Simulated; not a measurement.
# SrO: normal modes, part 2 of 3

This session takes SrO and sets out to relax the cell and get the zone-centre phonons.

DFT PBEsol, scalar-relativistic, plane waves, PAW. Earlier steps stand in the parts before.

**3. Full relaxation**

File input.yaml:

```yaml
crystal:
  lattice:
    - [4.2754662656, 0.0, 0.0]
    - [-2.1377331328, 3.702662399, 0.0]
    - [0.0, 0.0, 5.15559499]
  atoms:
    - { symbol: Sr, position: [0.33333333, 0.66666667, 0.9381277] }
    - { symbol: Sr, position: [0.66666667, 0.33333333, 0.4381277] }
    - { symbol: O, position: [0.33333333, 0.66666667, 0.4368723] }
    - { symbol: O, position: [0.66666667, 0.33333333, 0.9368723] }
basis:
  ecutwfc: 420
kpoints:
  mp_grid: { grid: [6, 6, 6] }
hamiltonian:
  xc: pbesol
scf:
  occupations: { method: gaussian, width: 0.02 }
output:
  forces: true
  stress: true
  eigenvalues: true
relax:
  adjacent_minimum: "off"
  f_tol: 0.005
  max_steps: 80
  cell: { stress_tol: 0.05 }
```

The run is started by

```bash
$ dft run input.yaml --threads 2 --pin off --max-ram 5120MiB --backend cpu --events-out ev --progress --plain --runs-dir out
```

The log of the run:

```text
Warning: RAYON_NUM_THREADS=2 ignored (pool sized by the plan → 2); use --threads N
Engine: dft, aarch64-unknown-linux-gnu
Pseudopotentials: kind: paw
Pseudopotential: Sr, paw, valence charge 10, recommended cutoff 420 eV (normal), Sr.paw
Pseudopotential: O, paw, valence charge 6, recommended cutoff 420 eV (normal), O.paw
Functional definition: PBEsol
  exchange = pbesol_x
  correlation = pbesol_c
Crystal: 4 atoms, lattice volume = 81.616 Å³
Basis set: ecut = 420 eV, 1607 PW (Γ), exchange–correlation on 60×60×72 points (8 copies of the dense FFT grid, shifted against one another)
Bands: 20, of which v1, the nominal top of the filled ones, is band 16 counted from 1 (15 counted from 0)
Symmetry: 12 space group operations
Space group: P63mc (ITA 186), of the structure as read, at distance tolerance 4.3e-5 Å
k-points: 28 of 216 (time reversal used)
Non-local potential: Sr, projectors of the file, l = 0: 3, l = 1: 2, l = 2: 2
Non-local potential: O, projectors of the file, l = 0: 2, l = 1: 2, l = 2: 1
PAW form: soft (Blöchl's): semilocal exchange-correlation on the pseudo side does not see the compensation charge
PAW frozen core: Sr, regenerated for the run's functional, and the local potential with it (the file was generated under x = pbe(κ = 0.804, μ = 0.2195149727645171), c = pbe(β = 0.06672455060314922))
PAW frozen core: O, regenerated for the run's functional, and the local potential with it (the file was generated under x = pbe(κ = 0.804, μ = 0.2195149727645171), c = pbe(β = 0.06672455060314922))
PAW one-centre angular grid: Sr, 110 points (default); XC on 64 Gauss nodes
PAW one-centre angular grid: O, 110 points (default); XC on 64 Gauss nodes
Initial density: superposition of atomic densities (neutral atoms: chi_scale 0, normalization atom), corrected by the library's trained network
Initial wavefunctions: pseudopotential atomic-orbital guess
Functional: x = pbesol(κ = 0.804, μ = 0.12345679012345678), c = pbesol(β = 0.046)
SCF iter   1: F=—  HF=-8111.944834 eV  |F-HF|=—  |Δ(HF+E_count)|=         —  Δρ=1.22e-2  dr2=1.11e-1  ethr=1.77e-3  ⟨swp⟩=9.6  Hψ=3710  notcnv=0
preconditioner: auto → Resta (q_TF=auto, 2.334 Å⁻¹)  ε∞=3.3  [insulator: Δε(μ)=2.332 eV  Ē_g=14.242 eV  σ=0.020 eV  W_gap=1.00  n_scr=20 (ndim 8)  ℏωp=21.7 eV  f_vac=0.112  D(μ)=0.00/eV (n_scr^D=0)  ε∞_Penn≈3.3]
SCF iter   2: F=—  HF=-8111.925614 eV  |F-HF|=—  |Δ(HF+E_count)|=   1.92e-2  Δρ=5.79e-3  dr2=2.09e-2  ethr=3.48e-4  ⟨swp⟩=2.5  Hψ=1142  notcnv=0
SCF iter   3: F=—  HF=-8111.921154 eV  |F-HF|=—  |Δ(HF+E_count)|=   4.46e-3  Δρ=6.61e-4  dr2=2.40e-4  ethr=6.55e-5  ⟨swp⟩=2.2  Hψ=865  notcnv=0
SCF iter   4: F=—  HF=-8111.921280 eV  |F-HF|=—  |Δ(HF+E_count)|=   1.26e-4  Δρ=1.93e-4  dr2=1.37e-5  ethr=7.51e-7  ⟨swp⟩=2.4  Hψ=1015  notcnv=0
SCF iter   5: F=—  HF=-8111.921266 eV  |F-HF|=—  |Δ(HF+E_count)|=   1.41e-5  Δρ=4.54e-5  dr2=1.25e-6  ethr=4.27e-8  ⟨swp⟩=2.3  Hψ=841  notcnv=0
SCF iter   6: F=-8111.921267 eV  HF=-8111.921267 eV  |F-HF|=6.04e-8  |Δ(HF+E_count)|=   8.52e-7  Δρ=9.88e-6  dr2=7.10e-8  ethr=3.13e-10  ⟨swp⟩=4.0  Hψ=2949  notcnv=0
SCF 1 converged in 6 iterations: F = -8111.921267 eV  dr2 = 7.10e-8
relax step   1: F+E_penalty+E_count = -8111.92126702 eV  Δ(F+E_penalty+E_count) = +0.000e0 eV  max|allowed force component| = 1.147e-2 eV/Å  Δτ_max = 0.0000 Å  P = -1.980 GPa  Ω = 81.616 Å³  (6 SCF iters, dr2 threshold 1.00e-7 eV, accepted)
Crystal: 4 atoms, lattice volume = 77.679 Å³
Basis set: ecut = 420 eV, 1487 PW (Γ), exchange–correlation on 60×60×72 points (8 copies of the dense FFT grid, shifted against one another)
Initial density: handed on by an earlier stage of this run
Initial wavefunctions: those handed on with the density
iter 1 solved again at ethr=1.48e-5 eV; its pass at ethr=3.10e-3 eV (dr2=4.73e-3 eV) is discarded
SCF iter   1: F=—  HF=-8111.931444 eV  |F-HF|=—  |Δ(HF+E_count)|=         —  Δρ=2.36e-3  dr2=4.93e-3  ethr=1.48e-5  ⟨swp⟩=2.9  Hψ=4008  notcnv=0
preconditioner: auto → Resta (q_TF=auto, 2.353 Å⁻¹)  ε∞=3.4  [insulator: Δε(μ)=2.650 eV  Ē_g=14.417 eV  σ=0.020 eV  W_gap=1.00  n_scr=20 (ndim 8)  ℏωp=22.3 eV  f_vac=0.083  D(μ)=0.00/eV (n_scr^D=0)  ε∞_Penn≈3.4]
SCF iter   2: F=—  HF=-8111.931455 eV  |F-HF|=—  |Δ(HF+E_count)|=   1.08e-5  Δρ=1.22e-3  dr2=1.78e-3  ethr=1.48e-5  ⟨swp⟩=2.0  Hψ=793  notcnv=0
SCF iter   3: F=—  HF=-8111.931947 eV  |F-HF|=—  |Δ(HF+E_count)|=   4.92e-4  Δρ=1.08e-3  dr2=1.18e-3  ethr=5.57e-6  ⟨swp⟩=2.0  Hψ=811  notcnv=0
SCF iter   4: F=—  HF=-8111.932110 eV  |F-HF|=—  |Δ(HF+E_count)|=   1.62e-4  Δρ=2.14e-4  dr2=4.14e-5  ethr=3.68e-6  ⟨swp⟩=2.0  Hψ=812  notcnv=0
SCF iter   5: F=—  HF=-8111.932132 eV  |F-HF|=—  |Δ(HF+E_count)|=   2.28e-5  Δρ=3.55e-5  dr2=6.58e-7  ethr=1.29e-7  ⟨swp⟩=2.9  Hψ=985  notcnv=0
SCF iter   6: F=-8111.932134 eV  HF=-8111.932134 eV  |F-HF|=8.59e-8  |Δ(HF+E_count)|=   1.57e-6  Δρ=8.45e-6  dr2=4.85e-8  ethr=1.25e-9  ⟨swp⟩=7.4  Hψ=2885  notcnv=0
SCF 2 converged in 6 iterations: F = -8111.932134 eV  dr2 = 4.85e-8
relax step   2: F+E_penalty+E_count = -8111.93213416 eV  Δ(F+E_penalty+E_count) = -1.087e-2 eV  max|allowed force component| = 5.987e-3 eV/Å  Δτ_max = 0.0021 Å  P = +1.901 GPa  Ω = 77.679 Å³  energy of the carried Pulay correction = +8.124e-3 eV  (6 SCF iters, dr2 threshold 4.00e-7 eV, accepted)
Crystal: 4 atoms, lattice volume = 79.557 Å³
Basis set: ecut = 420 eV, 1559 PW (Γ), exchange–correlation on 60×60×72 points (8 copies of the dense FFT grid, shifted against one another)
iter 1 solved again at ethr=3.93e-6 eV; its pass at ethr=3.10e-3 eV (dr2=1.26e-3 eV) is discarded
SCF iter   1: F=—  HF=-8111.938720 eV  |F-HF|=—  |Δ(HF+E_count)|=         —  Δρ=1.19e-3  dr2=1.23e-3  ethr=3.93e-6  ⟨swp⟩=2.6  Hψ=3889  notcnv=0
preconditioner: auto → Resta (q_TF=auto, 2.344 Å⁻¹)  ε∞=3.3  [insulator: Δε(μ)=2.609 eV  Ē_g=14.374 eV  σ=0.020 eV  W_gap=1.00  n_scr=20 (ndim 8)  ℏωp=22.0 eV  f_vac=0.114  D(μ)=0.00/eV (n_scr^D=0)  ε∞_Penn≈3.3]
SCF iter   2: F=—  HF=-8111.938794 eV  |F-HF|=—  |Δ(HF+E_count)|=   7.38e-5  Δρ=6.00e-4  dr2=4.41e-4  ethr=3.86e-6  ⟨swp⟩=2.0  Hψ=727  notcnv=0
SCF iter   3: F=—  HF=-8111.938954 eV  |F-HF|=—  |Δ(HF+E_count)|=   1.60e-4  Δρ=5.05e-4  dr2=2.86e-4  ethr=1.38e-6  ⟨swp⟩=2.0  Hψ=752  notcnv=0
SCF iter   4: F=—  HF=-8111.939010 eV  |F-HF|=—  |Δ(HF+E_count)|=   5.64e-5  Δρ=1.03e-4  dr2=1.00e-5  ethr=8.94e-7  ⟨swp⟩=2.1  Hψ=815  notcnv=0
SCF iter   5: F=-8111.939024 eV  HF=-8111.939024 eV  |F-HF|=4.93e-7  |Δ(HF+E_count)|=   1.37e-5  Δρ=1.70e-5  dr2=2.29e-7  ethr=1.25e-9  ⟨swp⟩=5.9  Hψ=3614  notcnv=0
SCF 3 converged in 5 iterations: F = -8111.939024 eV  dr2 = 2.29e-7
relax step   3: F+E_penalty+E_count = -8111.93902426 eV  Δ(F+E_penalty+E_count) = -6.890e-3 eV  max|allowed force component| = 6.862e-3 eV/Å  Δτ_max = 0.0004 Å  P = -0.079 GPa  Ω = 79.557 Å³  energy of the carried Pulay correction = +4.200e-3 eV  (5 SCF iters, dr2 threshold 4.00e-7 eV, accepted)
Crystal: 4 atoms, lattice volume = 79.472 Å³
iter 1 solved again at ethr=5.11e-8 eV; its pass at ethr=3.10e-3 eV (dr2=1.64e-5 eV) is discarded
SCF iter   1: F=—  HF=-8111.939277 eV  |F-HF|=—  |Δ(HF+E_count)|=         —  Δρ=1.75e-4  dr2=1.55e-5  ethr=5.11e-8  ⟨swp⟩=3.0  Hψ=3936  notcnv=0
preconditioner: auto → Resta (q_TF=auto, 2.344 Å⁻¹)  ε∞=3.4  [insulator: Δε(μ)=2.604 eV  Ē_g=14.372 eV  σ=0.020 eV  W_gap=1.00  n_scr=20 (ndim 8)  ℏωp=22.0 eV  f_vac=0.104  D(μ)=0.00/eV (n_scr^D=0)  ε∞_Penn≈3.4]
SCF iter   2: F=—  HF=-8111.939255 eV  |F-HF|=—  |Δ(HF+E_count)|=   2.19e-5  Δρ=9.05e-5  dr2=4.76e-6  ethr=4.84e-8  ⟨swp⟩=2.0  Hψ=896  notcnv=0
SCF iter   3: F=—  HF=-8111.939255 eV  |F-HF|=—  |Δ(HF+E_count)|=   2.81e-8  Δρ=4.68e-5  dr2=1.60e-6  ethr=1.49e-8  ⟨swp⟩=2.4  Hψ=923  notcnv=0
SCF iter   4: F=—  HF=-8111.939254 eV  |F-HF|=—  |Δ(HF+E_count)|=   2.73e-7  Δρ=1.01e-5  dr2=5.36e-8  ethr=5.01e-9  ⟨swp⟩=2.0  Hψ=735  notcnv=0
SCF iter   5: F=-8111.939254 eV  HF=-8111.939254 eV  |F-HF|=3.75e-9  |Δ(HF+E_count)|=   4.53e-8  Δρ=1.81e-6  dr2=2.90e-9  ethr=9.54e-11  ⟨swp⟩=5.4  Hψ=2334  notcnv=0
SCF 4 converged in 5 iterations: F = -8111.939254 eV  dr2 = 2.90e-9
relax step   4: F+E_penalty+E_count = -8111.93925443 eV  Δ(F+E_penalty+E_count) = -2.302e-4 eV  max|allowed force component| = 2.318e-4 eV/Å  Δτ_max = 0.0016 Å  P = -0.000 GPa  Ω = 79.472 Å³  energy of the carried Pulay correction = +4.374e-3 eV  (5 SCF iters, dr2 threshold 3.05e-8 eV, accepted)
Initial wavefunctions: pseudopotential atomic-orbital guess (no wavefunctions were taken with the density)
iter 1 solved again at ethr=1.46e-6 eV; its pass at ethr=3.10e-3 eV (dr2=4.66e-4 eV) is discarded
SCF iter   1: F=—  HF=-8111.935660 eV  |F-HF|=—  |Δ(HF+E_count)|=         —  Δρ=1.50e-4  dr2=2.79e-6  ethr=1.46e-6  ⟨swp⟩=3.3  Hψ=5249  notcnv=0
SCF iter   2: F=—  HF=-8111.935644 eV  |F-HF|=—  |Δ(HF+E_count)|=   1.60e-5  Δρ=7.29e-5  dr2=1.29e-6  ethr=8.70e-9  ⟨swp⟩=2.0  Hψ=974  notcnv=0
SCF iter   3: F=—  HF=-8111.935645 eV  |F-HF|=—  |Δ(HF+E_count)|=   7.98e-7  Δρ=3.73e-5  dr2=1.62e-7  ethr=4.03e-9  ⟨swp⟩=2.0  Hψ=728  notcnv=0
SCF iter   4: F=—  HF=-8111.935645 eV  |F-HF|=—  |Δ(HF+E_count)|=   2.96e-7  Δρ=1.58e-6  dr2=9.94e-10  ethr=5.08e-10  ⟨swp⟩=2.0  Hψ=952  notcnv=0
SCF iter   5: F=—  HF=-8111.935645 eV  |F-HF|=—  |Δ(HF+E_count)|=   1.21e-9  Δρ=4.50e-7  dr2=7.36e-11  ethr=3.10e-12  ⟨swp⟩=2.1  Hψ=1013  notcnv=0
SCF iter   6: F=-8111.935645 eV  HF=-8111.935645 eV  |F-HF|=1.36e-11  |Δ(HF+E_count)|=  1.26e-10  Δρ=8.28e-8  dr2=8.58e-12  ethr=1.00e-12  ⟨swp⟩=5.1  Hψ=2214  notcnv=0
SCF 5 converged in 6 iterations: F = -8111.935645 eV  dr2 = 8.58e-12
relax step   5: F+E_penalty+E_count = -8111.93564537 eV  Δ(F+E_penalty+E_count) = +3.609e-3 eV  max|allowed force component| = 2.371e-4 eV/Å  Δτ_max = 0.0000 Å  P = -0.088 GPa  Ω = 79.472 Å³  stress off target by 9.24e-2 GPa  SCF on the basis re-selected at this cell (its energy is not comparable with the rows above)  (6 SCF iters)
basis re-selected at this cell: Δ(F+E_penalty+E_count) = +3.609e-3 eV, ΔP = -0.088 GPa vs the last step (what re-selecting the basis moved, of the pressure what is left beyond the Pulay correction that the steps carried, after the strain that the cell walked since its last selection, with what the two solves' SCF thresholds leave and, on support functions, any second-order correction that the steps lacked; it is no measure of the basis error at this ecutwfc). This SCF's stress stands 9.24e-2 GPa from its target on what of the cell is left free (relax.cell.stress_tol is 5.00e-2 GPa) and its largest allowed force component is 2.37e-4 eV/Å (relax.f_tol is 5.00e-3 eV/Å): not within both, so this SCF does not close the relaxation
Crystal: 4 atoms, lattice volume = 79.383 Å³
iter 1 solved again at ethr=1.18e-8 eV; its pass at ethr=3.10e-3 eV (dr2=3.76e-6 eV) is discarded
SCF iter   1: F=—  HF=-8111.935871 eV  |F-HF|=—  |Δ(HF+E_count)|=         —  Δρ=5.37e-5  dr2=2.36e-6  ethr=1.18e-8  ⟨swp⟩=3.4  Hψ=3905  notcnv=0
preconditioner: auto → Resta (q_TF=auto, 2.345 Å⁻¹)  ε∞=3.4  [insulator: Δε(μ)=2.608 eV  Ē_g=14.374 eV  σ=0.020 eV  W_gap=1.00  n_scr=20 (ndim 8)  ℏωp=22.1 eV  f_vac=0.104  D(μ)=0.00/eV (n_scr^D=0)  ε∞_Penn≈3.4]
SCF iter   2: F=—  HF=-8111.935850 eV  |F-HF|=—  |Δ(HF+E_count)|=   2.06e-5  Δρ=2.71e-5  dr2=8.52e-7  ethr=7.39e-9  ⟨swp⟩=2.0  Hψ=936  notcnv=0
SCF iter   3: F=—  HF=-8111.935851 eV  |F-HF|=—  |Δ(HF+E_count)|=   5.15e-7  Δρ=2.62e-5  dr2=6.57e-7  ethr=2.66e-9  ⟨swp⟩=2.2  Hψ=784  notcnv=0
SCF iter   4: F=—  HF=-8111.935851 eV  |F-HF|=—  |Δ(HF+E_count)|=   1.06e-7  Δρ=5.36e-6  dr2=2.62e-8  ethr=2.05e-9  ⟨swp⟩=2.0  Hψ=728  notcnv=0
SCF iter   5: F=-8111.935851 eV  HF=-8111.935851 eV  |F-HF|=1.31e-9  |Δ(HF+E_count)|=   3.06e-8  Δρ=1.28e-6  dr2=8.93e-10  ethr=6.67e-11  ⟨swp⟩=5.1  Hψ=2190  notcnv=0
SCF 6 converged in 5 iterations: F = -8111.935851 eV  dr2 = 8.93e-10
relax step   6: F+E_penalty+E_count = -8111.93585070 eV  Δ(F+E_penalty+E_count) = -2.053e-4 eV  max|allowed force component| = 9.220e-6 eV/Å  Δτ_max = 0.0001 Å  P = -0.002 GPa  Ω = 79.383 Å³  energy of the carried Pulay correction = +1.798e-4 eV  (5 SCF iters, dr2 threshold 2.13e-8 eV, accepted)
iter 1 solved again at ethr=1.75e-6 eV; its pass at ethr=3.10e-3 eV (dr2=5.59e-4 eV) is discarded
SCF iter   1: F=—  HF=-8111.935644 eV  |F-HF|=—  |Δ(HF+E_count)|=         —  Δρ=1.05e-5  dr2=1.73e-8  ethr=1.75e-6  ⟨swp⟩=3.2  Hψ=5212  notcnv=0
eigensolver tolerance schedule: the retry pair's looser diagonalisation over-reported the residual by 32309.98 of it (diagonalisation noise at an unbounded share of the residual, at the tolerance the schedule requests for it); recorded, not acted on — ethr = c·dr2/N_el stays at c = 1.0e-1
preconditioner: auto → Resta (q_TF=auto, 2.345 Å⁻¹)  ε∞=3.4  [insulator: Δε(μ)=2.609 eV  Ē_g=14.375 eV  σ=0.020 eV  W_gap=1.00  n_scr=20 (ndim 8)  ℏωp=22.1 eV  f_vac=0.104  D(μ)=0.00/eV (n_scr^D=0)  ε∞_Penn≈3.4]
SCF iter   2: F=—  HF=-8111.935625 eV  |F-HF|=—  |Δ(HF+E_count)|=   1.92e-5  Δρ=5.11e-6  dr2=8.52e-9  ethr=5.41e-11  ⟨swp⟩=4.4  Hψ=1701  notcnv=0
SCF iter   3: F=—  HF=-8111.935625 eV  |F-HF|=—  |Δ(HF+E_count)|=   3.28e-9  Δρ=2.96e-6  dr2=1.29e-9  ethr=2.66e-11  ⟨swp⟩=2.0  Hψ=727  notcnv=0
SCF iter   4: F=—  HF=-8111.935625 eV  |F-HF|=—  |Δ(HF+E_count)|=   3.02e-9  Δρ=7.77e-7  dr2=3.21e-10  ethr=4.03e-12  ⟨swp⟩=2.0  Hψ=952  notcnv=0
SCF iter   5: F=-8111.935625 eV  HF=-8111.935625 eV  |F-HF|=2.18e-11  |Δ(HF+E_count)|=  1.30e-10  Δρ=1.18e-7  dr2=1.18e-11  ethr=1.00e-12  ⟨swp⟩=4.0  Hψ=2439  notcnv=0
SCF 7 converged in 5 iterations: F = -8111.935625 eV  dr2 = 1.18e-11
relax step   7: F+E_penalty+E_count = -8111.93562514 eV  Δ(F+E_penalty+E_count) = +2.256e-4 eV  max|allowed force component| = 9.715e-6 eV/Å  Δτ_max = 0.0000 Å  P = -0.004 GPa  Ω = 79.383 Å³  stress off target by 4.94e-3 GPa  SCF on the basis re-selected at this cell (its energy is not comparable with the rows above)  (5 SCF iters)
basis re-selected at this cell: Δ(F+E_penalty+E_count) = +2.256e-4 eV, ΔP = -0.002 GPa vs the last step (what re-selecting the basis moved, of the pressure what is left beyond the Pulay correction that the steps carried, after the strain that the cell walked since its last selection, with what the two solves' SCF thresholds leave and, on support functions, any second-order correction that the steps lacked; it is no measure of the basis error at this ecutwfc). This SCF's stress stands 4.94e-3 GPa from its target on what of the cell is left free (relax.cell.stress_tol is 5.00e-2 GPa) and its largest allowed force component is 9.71e-6 eV/Å (relax.f_tol is 5.00e-3 eV/Å): within both
SCF converged after 5 iterations
Free energy (F): -8111.935625 eV
Harris-Foulkes:  -8111.935625 eV  (|F-HF|=2.18e-11)
Internal energy: -8111.935625 eV  (E = F + TS)
E sigma→0 (E₀):  -8111.935625 eV
Fermi energy:    7.377760 eV
--- Per-component energies (eV) ---
  E_band       = -172.864869
  E_kinetic    = 844.424230
  E_local      = -2072.994685  (includes V_loc(G=0)·N_el)
  E_nonlocal   = 503.615839
  E_hartree    = 610.265630
  E_xc         = -492.615910
  E_vxc        = -514.739775  (∫ρ·V_xc dr)
  E_paw        = -5592.907233  (= ΣΔE_a)
  E_vpaw       = -153.706517  (= ΣTr[D̂ρ^β])
  E_aug_tail   = 0.004817  (compensation charges beyond the density's cutoff)
  E_ewald      = -1912.067585
  E_core_change = 0.339271  (= ΣΔE_core)
  E_smearing   = -0.000000  (= −TS)
  E_closure    = -0.000000  (closes the sum)
  Σ components = -8111.935625   (vs F -8111.935625, Δ=0.00e0)
--- Forces (eV/Å), atoms counted from 1 ---
  atom   1  Sr    -0.00000000    -0.00000000    -0.00000935
  atom   2  Sr    -0.00000000     0.00000000    -0.00000935
  atom   3  O      0.00000000    -0.00000000     0.00001008
  atom   4  O      0.00000000     0.00000000     0.00001008
  max |Σ_I F_I| component: 1.47e-6 eV/Å
--- Stress (GPa, compression-positive) ---
       -0.004937       0.000000       0.000000
        0.000000      -0.004937      -0.000000
       -0.000000      -0.000000      -0.003090
  P = ⅓ Tr σ = -0.0043 GPa (-0.043 kbar)
--- Band table (eV; the first three rows and the last of 28) ---
  k-point 0: bands = ["-26.0362", "-25.8456", "-8.8816", "-8.8681", "-8.6659", "-8.2170", "-8.2170", "-7.8870", "-7.8870", "-7.6809", "4.9844", "4.9844", "5.1824", "5.1824", "5.8057", "6.0733", "8.6822", "12.2244", "12.2244", "13.3220"]
  k-point 1: bands = ["-26.0233", "-25.8582", "-9.2849", "-9.0915", "-8.1948", "-8.1948", "-8.1388", "-7.9090", "-7.9090", "-7.4560", "4.9636", "4.9636", "5.1392", "5.1392", "5.5581", "5.6685", "8.9746", "12.5156", "12.5156", "12.5563"]
  k-point 2: bands = ["-25.9881", "-25.8927", "-9.5707", "-9.4289", "-8.1343", "-8.1343", "-7.9693", "-7.9693", "-7.5456", "-7.1673", "4.9361", "4.9361", "5.0341", "5.0420", "5.0420", "5.0640", "9.5927", "11.4133", "13.2580", "13.2580"]
  k-point 27: bands = ["-25.9153", "-25.9153", "-10.3865", "-10.3865", "-8.2446", "-8.2446", "-7.7344", "-7.7344", "-6.4877", "-6.4877", "4.4232", "4.4232", "5.2000", "5.2000", "5.7081", "5.7081", "10.4051", "10.4051", "13.7322", "13.7322"]
--- Relaxed structure (5 steps of the walk, 5 accepted, 2 SCFs on fresh bases) ---
  F+E_penalty+E_count = -8111.93562514 eV   max|allowed force component| = 9.715e-6 eV/Å   (the final SCF, on the basis selected at the relaxed cell)
  cell:  # Å, volume = 79.3831 Å³
    - [4.235660316584327, 0.0, 2.471746637779015e-37]
    - [-2.1178301582921635, 3.6681894359636655, -1.0972207078970147e-34]
    - [2.980569554453322e-37, -1.5260516118801008e-34, 5.10922424478328]
  atoms:
    - { symbol: Sr, position: [0.33333333333333326, 0.6666666666666665, 0.9375004474533966] }
    - { symbol: Sr, position: [0.6666666666666666, 0.33333333333333326, 0.43750044745339645] }
    - { symbol: O, position: [0.33333333333333326, 0.6666666666666665, 0.43749955254660344] }
    - { symbol: O, position: [0.6666666666666666, 0.33333333333333326, 0.9374995525466033] }
```

Run time: 18 s. Hardware: 2 threads of Arm Neoverse V1, shared host; peak memory 0.37 GiB.

Relaxation path:

| step | E - E(step 1) (eV/cell) | largest force component (eV/Å) | pressure (GPa) | volume (Å³) |
| --- | --- | --- | --- | --- |
| 1 | 0.0000 | 0.0115 | -1.98 | 81.62 |
| 2 | -0.0109 | 0.0060 | 1.90 | 77.68 |
| 3 | -0.0178 | 0.0069 | -0.08 | 79.56 |
| 4 | -0.0180 | 0.0002 | 0.00 | 79.47 |
| 5 | -0.0144 | 0.0002 | -0.09 | 79.47 |
| 6 | -0.0146 | 0.0000 | 0.00 | 79.38 |
| 7 | -0.0144 | 0.0000 | 0.00 | 79.38 |

Step 1 is the start. Steps 5, 7 each repeat the geometry before them on a plane-wave basis chosen anew, so the energy can jump there without any move.

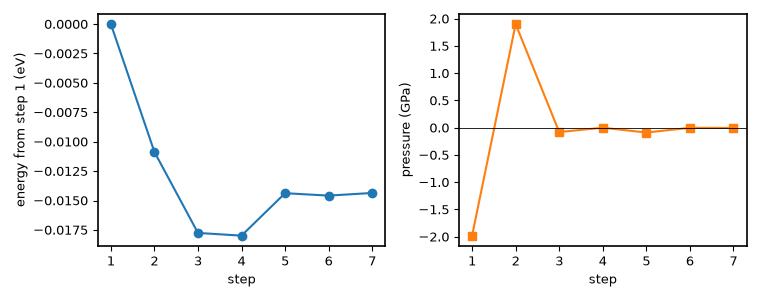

Energy and pressure along the relaxation.

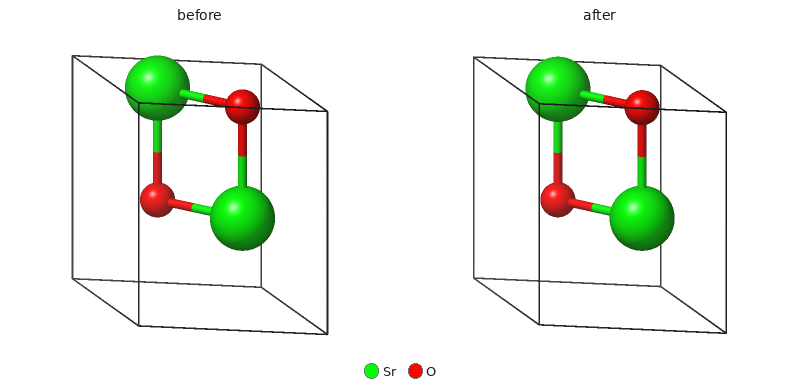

The structure before (left) and after (right) the relaxation, drawn at the same scale. The change is too small to see at this scale.

|  | before | after | change |
| --- | --- | --- | --- |
| a (Å) | 4.275 | 4.236 | -0.9 % |
| b (Å) | 4.275 | 4.236 | -0.9 % |
| c (Å) | 5.156 | 5.109 | -0.9 % |
| volume (Å³/atom) | 20.40 | 19.85 | -2.7 % |
| shortest distance (Å) | 2.468 | 2.445 | -0.9 % |
| space group (0.01 Å) | P6_3mc | P6_3/mmc | changed |

(Continued in part 3 of 3.)
